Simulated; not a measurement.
# Structure of Li₄WO₅

Li₄WO₅ (space group I4, No. 79), a = 6.659 Å and c = 4.164 Å. Cell and atoms were relaxed with PBE.

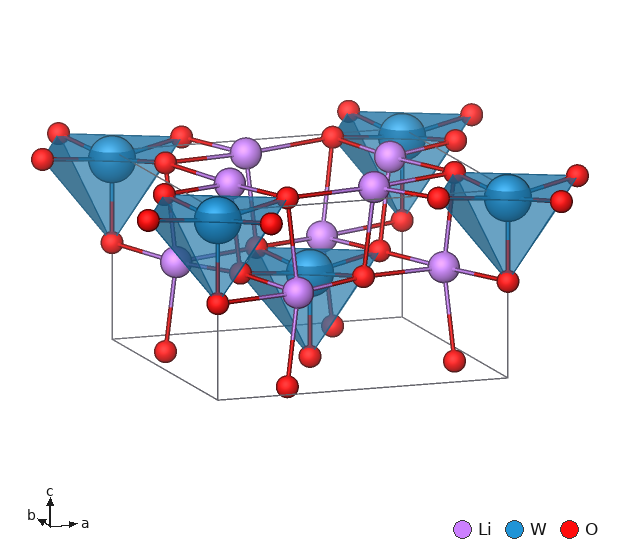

The W atoms sit inside the shaded polyhedra. The frame is the conventional cell. Atoms beyond the cell are drawn where they complete the neighbours of those inside.

Each Li has six O neighbours, 1.98–2.33 Å away, at the corners of a distorted octahedron. Each W has five O neighbours, 1.84–1.91 Å away, at the corners of a square pyramid. The LiO₆ octahedra share edges and corners with one another. No two WO₅ square pyramids have an atom in common. The bonds link all atoms into one three-dimensional net.

With 2 formula units in a cell of 184.7 Å³ the density is 5.24 g/cm³. The structure is taken as given: this run doesn't tell whether it is the form that the compound takes at room conditions.

Cost of the run (cell relaxation, PBE, Li4WO5, 10 atoms, k-mesh 8×8×8, cutoff 420 eV): 82 s of wall time on 1 thread of AMD EPYC 9R45 (Zen 5), shared host.
